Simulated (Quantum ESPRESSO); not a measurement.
# Bands by layer and vacuum level of monolayer T-ZrS2, strain -2 %

Aim: the bands that angle-resolved photoemission would see on monolayer T-ZrS2, strain -2 %, and the vacuum level.

Program: Quantum ESPRESSO 7.5. Level of theory: DFT, PBEsol, plane waves, ultrasoft GBRV pseudopotentials, scalar-relativistic. Results are calculated unless marked as measured.

## Step 1: Starting point

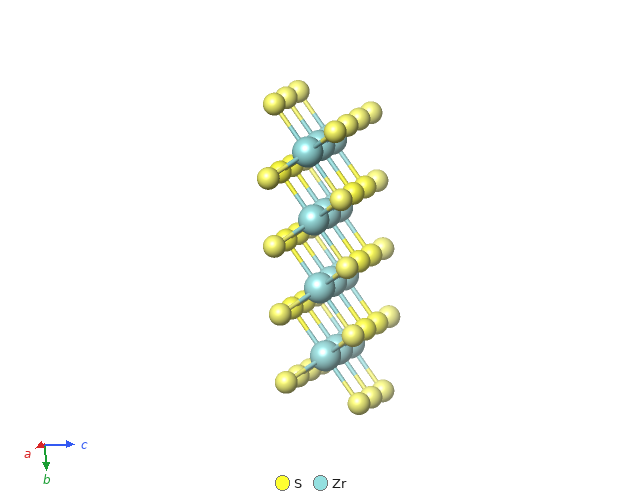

The starting structure, seen from the side, with the c axis across the page (sulfur yellow, zirconium light teal). 2×3×1 cells are drawn. Some periodic images of atoms are drawn too.

The cell holds 3 atoms: 2 S and 1 Zr. Cell: a = 3.557 Å, b = 3.557 Å, c = 17.916 Å, α = 90.0°, β = 90.0°, γ = 120.0°. It derives from ZrS2. How the cell was made: sheets cut from a layered crystal; 1 sheet; biaxial strain (%): -2. Regions: L1, 1 atom (1 S); L2, 1 atom (1 Zr); L3, 1 atom (1 S). Vacuum lies along c.

## Step 2: Relaxation

Levels and vacuum steps follow bond lengths, so the atoms are relaxed first. A dispersion term is on.

relax.in

```
&control
  calculation = 'relax'
  prefix = 'pes'
  outdir = './tmp'
  pseudo_dir = './pp'
  tprnfor = .true.
  nstep = 45
  forc_conv_thr = 0.00117
/
&system
  ibrav = 0
  nat = 3
  ntyp = 2
  ecutwfc = 40.0
  ecutrho = 200.0
  occupations = 'smearing'
  nbnd = 20
  smearing = 'fd'
  degauss = 0.00147
  vdw_corr = 'dft-d3'
  dftd3_version = 4
/
&electrons
  conv_thr = 1.8e-08
  mixing_beta = 0.3
  electron_maxstep = 120
  mixing_mode = 'local-TF'
/
&ions
/
ATOMIC_SPECIES
S 32.0600 s_pbesol_v1.4.uspp.F.UPF
Zr 91.2240 zr_pbesol_v1.uspp.F.UPF
CELL_PARAMETERS angstrom
 3.557399060 0.000000000 0.000000000
 -1.778699530 3.080797957 0.000000000
 0.000000000 0.000000000 17.915640000
ATOMIC_POSITIONS crystal
S 0.333333333 0.666666667 0.581371360
Zr 0.000000000 0.000000000 0.500000000
S 0.666666667 0.333333333 0.418628640
K_POINTS automatic
6 6 1 0 0 0
```

Run with:

```sh
OMP_NUM_THREADS=1 mpirun -n 4 pw.x -nk 4 -in relax.in > relax.out
```

The program printed:

```text
Program PWSCF v.7.5 starts

     This program is part of the open-source Quantum ESPRESSO suite
     for quantum simulation of materials; please cite
         "P. Giannozzi et al., J. Phys.:Condens. Matter 21 395502 (2009);
         "P. Giannozzi et al., J. Phys.:Condens. Matter 29 465901 (2017);
         "P. Giannozzi et al., J. Chem. Phys. 152 154105 (2020);
          URL
     in publications or presentations arising from this work. More details at

     Parallel version (MPI & OpenMP), running on       4 processor cores
     Number of MPI processes:                 4
     Threads/MPI process:                     1

     MPI processes distributed on     1 nodes
     132642 MiB available memory on the printing compute node when the environment starts

     Current dimensions of program PWSCF are:
     Max number of different atomic species (ntypx) = 10
     Max number of k-points (npk) =  40000
     Max angular momentum in pseudopotentials (lmaxx) =  4
     Message from routine setup:
     using ibrav=0 with symmetry is DISCOURAGED, use correct ibrav instead

     K-points division:     npool     =       4
     Subspace diagonalization in iterative solution of the eigenvalue problem:
     a serial algorithm will be used

     G-vector sticks info
     --------------------
     sticks:   dense  smooth     PW     G-vecs:    dense   smooth      PW
     Sum         625     499    151                63189    45335    7593

     Using Slab Decomposition

     bravais-lattice index     =            0
     lattice parameter (alat)  =       6.7225  a.u.
     unit-cell volume          =    1325.0270 (a.u.)^3
     number of atoms/cell      =            3
     number of atomic types    =            2
     number of electrons       =        24.00
     number of Kohn-Sham states=           20
     kinetic-energy cutoff     =      40.0000  Ry
     charge density cutoff     =     200.0000  Ry
     scf convergence threshold =      1.8E-08
     mixing beta               =       0.3000
     number of iterations used =            8  local-TF  mixing
     energy convergence thresh.=      1.0E-04
     force convergence thresh. =      1.2E-03
     Exchange-correlation= SLA  PW   PSX  PSC
                           (   1   4  10   8   0   0   0)
     nstep                     =           45

     celldm(1)=   6.722510  celldm(2)=   0.000000  celldm(3)=   0.000000
     celldm(4)=   0.000000  celldm(5)=   0.000000  celldm(6)=   0.000000

     crystal axes: (cart. coord. in units of alat)
               a(1) = (   1.000000   0.000000   0.000000 )
               a(2) = (  -0.500000   0.866025   0.000000 )
               a(3) = (   0.000000   0.000000   5.036163 )

     reciprocal axes: (cart. coord. in units 2 pi/alat)
               b(1) = (  1.000000  0.577350 -0.000000 )
               b(2) = (  0.000000  1.154701  0.000000 )
               b(3) = (  0.000000 -0.000000  0.198564 )

     PseudoPot. # 1 for S  read from file:
     ./pp/s_pbesol_v1.4.uspp.F.UPF
     Pseudo is Ultrasoft + core correction, Zval =  6.0
     Generated by new atomic code, or converted to UPF format
     Using radial grid of  907 points,  6 beta functions with:
                l(1) =   0
                l(2) =   0
                l(3) =   1
                l(4) =   1
                l(5) =   2
                l(6) =   2
     Q(r) pseudized with  8 coefficients,  rinner =    1.300   1.300   1.300
                                                       1.300   1.300

     PseudoPot. # 2 for Zr read from file:
     ./pp/zr_pbesol_v1.uspp.F.UPF
     Pseudo is Ultrasoft + core correction, Zval = 12.0
     Generated by new atomic code, or converted to UPF format
     Using radial grid of  887 points,  6 beta functions with:
                l(1) =   0
                l(2) =   0
                l(3) =   1
                l(4) =   1
                l(5) =   2
                l(6) =   2
     Q(r) pseudized with  6 coefficients,  rinner =    1.200   1.200   1.200
                                                       1.200   1.200

     atomic species   valence    mass     pseudopotential
     S                 6.00    32.06000     S ( 1.00)
     Zr               12.00    91.22400     Zr( 1.00)

     12 Sym. Ops., with inversion, found

   Cartesian axes

     site n.     atom                  positions (alat units)
         1        S      tau(   1) = (  -0.0000000   0.5773503   2.9278807  )
         2        Zr     tau(   2) = (   0.0000000   0.0000000   2.5180813  )
         3        S      tau(   3) = (   0.5000000   0.2886751   2.1082819  )

     --------------------------------------------
     DFT-D3 Dispersion Correction (3-body terms):
     --------------------------------------------
       Reference C6 values for interpolation:

         atom   Coordination number   C6
         S          0.000           268.01
         S          0.995           261.99
         S          1.990           251.62
         Zr         0.000          3645.44
         Zr         1.935          1137.36
         Zr         3.911           917.38

       Values used:

         atom   Coordination number  R0_AB[au]  C6      C8
         S          3.222            3.128    251.62  12327.25
         Zr        10.017            3.836    917.38 152111.45
         S          3.222            3.128    251.62  12327.25

         Molecular C6 ( Ry / a.u.^6 ) =      3828.54

     number of k points=     7  Fermi-Dirac smearing, width (Ry)=  0.0015
                       cart. coord. in units 2pi/alat
        k(    1) = (   0.0000000   0.0000000   0.0000000), wk =   0.0555556
        k(    2) = (   0.0000000   0.1924501   0.0000000), wk =   0.3333333
        k(    3) = (   0.0000000   0.3849002   0.0000000), wk =   0.3333333
        k(    4) = (   0.0000000  -0.5773503   0.0000000), wk =   0.1666667
        k(    5) = (   0.1666667   0.2886751   0.0000000), wk =   0.3333333
        k(    6) = (   0.1666667   0.4811252   0.0000000), wk =   0.6666667
        k(    7) = (   0.3333333   0.5773503   0.0000000), wk =   0.1111111

     Dense  grid:    63189 G-vectors     FFT dimensions: (  32,  32, 160)

     Smooth grid:    45335 G-vectors     FFT dimensions: (  27,  27, 144)

     Estimated max dynamical RAM per process >      97.72 MB

     Estimated total dynamical RAM >     344.61 MB

     Initial potential from superposition of free atoms

     starting charge      23.9980, renormalised to      24.0000

     negative rho (up, down):  6.007E-02 0.000E+00
     Starting wfcs are   21 randomized atomic wfcs

     total cpu time spent up to now is        2.5 secs

[...]
atom    1 type  1   force =    -0.00000000   -0.00000000    0.00452861
     atom    2 type  2   force =     0.00000000    0.00000000    0.00000000
     atom    3 type  1   force =     0.00000000    0.00000000   -0.00452861

     Total force =     0.006404     Total SCF correction =     0.000004
     Energy error            =      1.3E-04 Ry
     Gradient error          =      4.5E-03 Ry/Bohr

     number of scf cycles    =   3
     number of bfgs steps    =   2

     energy             old  =    -147.5389810384 Ry
     energy             new  =    -147.5391077269 Ry

     CASE: energy            _new < energy            _old

     new trust radius        =       0.0160949328 bohr
     new conv_thr            =       0.0000000002 Ry

ATOMIC_POSITIONS (crystal)
S                0.3333333330        0.6666666670        0.5824518116
Zr              -0.0000000000       -0.0000000000        0.5000000000
S                0.6666666670        0.3333333330        0.4175481884

     XML data file
     NEW-OLD atomic charge density approx. for the potential

[...]
per-process dynamical memory:    56.9 Mb

     Self-consistent Calculation

[...]
total energy              =    -147.53918753 Ry
[...]
iteration #  4     ecut=    40.00 Ry     beta= 0.30
     Davidson diagonalization with overlap
     ethr =  4.91E-09,  avg # of iterations =  2.7

[...]
total cpu time spent up to now is       44.8 secs

     total energy              =    -147.53918752 Ry
     estimated scf accuracy    <       0.00000041 Ry

     iteration #  5     ecut=    40.00 Ry     beta= 0.30
     Davidson diagonalization with overlap
     ethr =  1.70E-09,  avg # of iterations =  2.0

     negative rho (up, down):  6.245E-02 0.000E+00

     total cpu time spent up to now is       46.0 secs

     total energy              =    -147.53918760 Ry
     estimated scf accuracy    <       0.00000010 Ry

     iteration #  6     ecut=    40.00 Ry     beta= 0.30
     Davidson diagonalization with overlap
     ethr =  4.16E-10,  avg # of iterations =  1.9

     negative rho (up, down):  6.244E-02 0.000E+00

     total cpu time spent up to now is       47.1 secs

     total energy              =    -147.53918761 Ry
     estimated scf accuracy    <       0.00000006 Ry

     iteration #  7     ecut=    40.00 Ry     beta= 0.30
     Davidson diagonalization with overlap
     ethr =  2.69E-10,  avg # of iterations =  2.0

     negative rho (up, down):  6.244E-02 0.000E+00

     total cpu time spent up to now is       48.1 secs

     total energy              =    -147.53918763 Ry
     estimated scf accuracy    <       0.00000003 Ry

     iteration #  8     ecut=    40.00 Ry     beta= 0.30
     Davidson diagonalization with overlap
     ethr =  1.07E-10,  avg # of iterations =  1.3

     negative rho (up, down):  6.241E-02 0.000E+00

     total cpu time spent up to now is       49.1 secs

     total energy              =    -147.53918765 Ry
     estimated scf accuracy    <       0.00000002 Ry

     iteration #  9     ecut=    40.00 Ry     beta= 0.30
     Davidson diagonalization with overlap
     ethr =  9.11E-11,  avg # of iterations =  2.0

     negative rho (up, down):  6.241E-02 0.000E+00

     total cpu time spent up to now is       50.4 secs

     total energy              =    -147.53918766 Ry
     estimated scf accuracy    <          3.5E-09 Ry

     iteration # 10     ecut=    40.00 Ry     beta= 0.30
     Davidson diagonalization with overlap
     ethr =  1.46E-11,  avg # of iterations =  1.1

     negative rho (up, down):  6.240E-02 0.000E+00

     total cpu time spent up to now is       51.5 secs

     total energy              =    -147.53918766 Ry
     estimated scf accuracy    <          1.9E-09 Ry

     iteration # 11     ecut=    40.00 Ry     beta= 0.30
     Davidson diagonalization with overlap
     ethr =  8.11E-12,  avg # of iterations =  2.0

     negative rho (up, down):  6.240E-02 0.000E+00

     total cpu time spent up to now is       52.4 secs

     End of self-consistent calculation

          k = 0.0000 0.0000 0.0000 (  5649 PWs)   bands (ev):

[...]
3.5981   3.8513   4.2494   4.5944

          k = 0.0000 0.1925 0.0000 (  5654 PWs)   bands (ev):

[...]
3.5134   4.4821   4.8528   5.3552

          k = 0.0000 0.3849 0.0000 (  5656 PWs)   bands (ev):

[...]
3.8099   5.3067   5.8165   6.1102

          k = 0.0000-0.5774 0.0000 (  5690 PWs)   bands (ev):

   -50.2975 -28.6337 -28.3902 -28.3487 -13.4452 -12.7904  -6.2913  -4.6774
    -4.2617  -4.2106  -3.0177  -2.5788  -0.8510   1.9707   2.3941   4.0844
     4.4401   4.9541   5.5785   6.7410

          k = 0.1667 0.2887 0.0000 (  5661 PWs)   bands (ev):

   -50.3086 -28.4824 -28.4238 -28.3369 -13.5678 -13.2095  -5.1664  -4.8867
    -4.6123  -3.7054  -3.3733  -2.3261   0.3076   0.5824   1.9895   2.9454
     3.5895   5.3612   5.7632   6.3080

          k = 0.1667 0.4811 0.0000 (  5655 PWs)   bands (ev):

   -50.2975 -28.5863 -28.4005 -28.3884 -13.2961 -12.9588  -5.7903  -5.0480
    -4.1931  -3.9480  -3.6285  -2.9766   0.0673   1.4218   2.1757   3.3133
     4.7060   5.8038   6.2619   6.8259

          k = 0.3333 0.5774 0.0000 (  5643 PWs)   bands (ev):

   -50.2938 -28.5201 -28.5201 -28.3806 -13.0395 -13.0395  -5.1984  -5.1984
    -5.0120  -3.7201  -3.7201  -3.4405   0.8747   1.4783   1.4783   3.8284
     3.8284   6.8348   7.5347   7.5363

     the Fermi energy is    -1.2429 ev

!    total energy              =    -147.53918766 Ry
     estimated scf accuracy    <          1.8E-11 Ry
     smearing contrib. (-TS)   =      -0.00000000 Ry
     internal energy E=F+TS    =    -147.53918766 Ry

     The total energy is F=E-TS. E is the sum of the following terms:
     one-electron contribution =    -643.93874065 Ry
     hartree contribution      =     322.57376209 Ry
     xc contribution           =     -34.44589614 Ry
     ewald contribution        =     208.31676844 Ry
     DFT-D3 Dispersion         =      -0.04508141 Ry

     convergence has been achieved in  11 iterations

     negative rho (up, down):  6.240E-02 0.000E+00

     Forces acting on atoms (cartesian axes, Ry/au):

     atom    1 type  1   force =     0.00000000   -0.00000000    0.00043364
     atom    2 type  2   force =     0.00000000    0.00000000    0.00000000
     atom    3 type  1   force =    -0.00000000    0.00000000   -0.00043364

     Total force =     0.000613     Total SCF correction =     0.000007
     Energy error            =      8.0E-05 Ry
     Gradient error          =      4.3E-04 Ry/Bohr

     bfgs converged in   4 scf cycles and   3 bfgs steps
     (criteria: energy <  1.0E-04 Ry, force <  1.2E-03 Ry/Bohr)

     End of BFGS Geometry Optimization

     Final energy             =    -147.5391876626 Ry

     File ./tmp/pes.bfgs deleted, as requested
Begin final coordinates

ATOMIC_POSITIONS (crystal)
S                0.3333333330        0.6666666670        0.5824518116
Zr              -0.0000000000       -0.0000000000        0.5000000000
S                0.6666666670        0.3333333330        0.4175481884
End final coordinates

     XML data file, charge density, pseudopotentials, collected wavefunctions

     Called by init_run:

     Called by electrons:

     Called by c_bands:

     Called by *egterg:

     Called by h_psi:
                                        0.00s GPU  (     405 calls)

     General routines

     Parallel routines

=------------------------------------------------------------------------------=
   JOB DONE.
=------------------------------------------------------------------------------=
Note: The following floating-point exceptions are signalling: IEEE_UNDERFLOW_FLAG
Note: The following floating-point exceptions are signalling: IEEE_UNDERFLOW_FLAG
Note: The following floating-point exceptions are signalling: IEEE_UNDERFLOW_FLAG
Note: The following floating-point exceptions are signalling: IEEE_UNDERFLOW_FLAG
```

Wall time 54 s (4 MPI ranks of Intel Xeon at 2.70GHz, shared host); 3.6 min of CPU time.

The steps of the relaxation:

| step | energy less that of the first step (eV) | largest force (eV/Å) |
| --- | --- | --- |
| 1 | 0.0000 | 0.2508 |
| 2 | -0.0023 | 0.1870 |
| 3 | -0.0040 | 0.1164 |
| 4 | -0.0051 | 0.0111 |

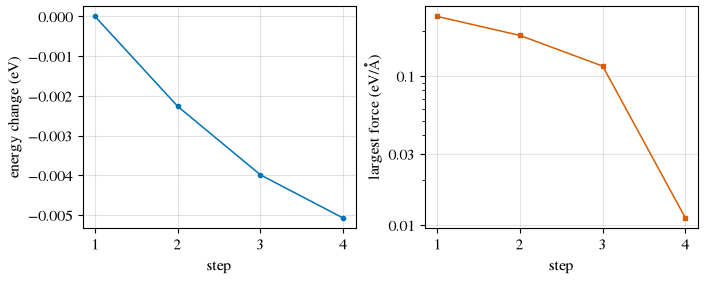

Energy and largest force along the relaxation.

The atoms that moved most (Å):

| atom | dx | dy | dz | length |
| --- | --- | --- | --- | --- |
| S1 | 0.000 | 0.000 | 0.019 | 0.019 |
| S3 | 0.000 | 0.000 | -0.019 | 0.019 |

The relaxed structure:

```
CELL_PARAMETERS angstrom
3.55740 0.00000 0.00000
-1.77870 3.08080 0.00000
0.00000 0.00000 17.91564
ATOMIC_POSITIONS crystal
S 0.33333 0.66667 0.58245
Zr 0.00000 0.00000 0.50000
S 0.66667 0.33333 0.41755
```

A gap read on the k-mesh alone can miss the band edges.

Numbers from this step:

```yaml
free_energy: -2007.3729 eV
fermi_energy: -1.243 eV
gap_on_the_k_mesh: 0.7770 eV
```

The relaxation ends 1.7 meV an atom lower, with a largest force of 0.011 eV/Å.

[end of part 1 of 3]

[Logs are printed without paths, hosts, clocks, repeated set-up lines and the standing remarks that a program may print on its own settings, such as how far it seeks lower states.]

[Hosts, paths, dates, database ids (printed as entryN), source tags and the programs' standing remarks are cut or masked in the printed files.]

[Maps of the electrostatic potential energy from the unnamed code leave out the sawtooth potential of an applied field or a dipole correction, so their vacuum need not be flat; work functions include it.]
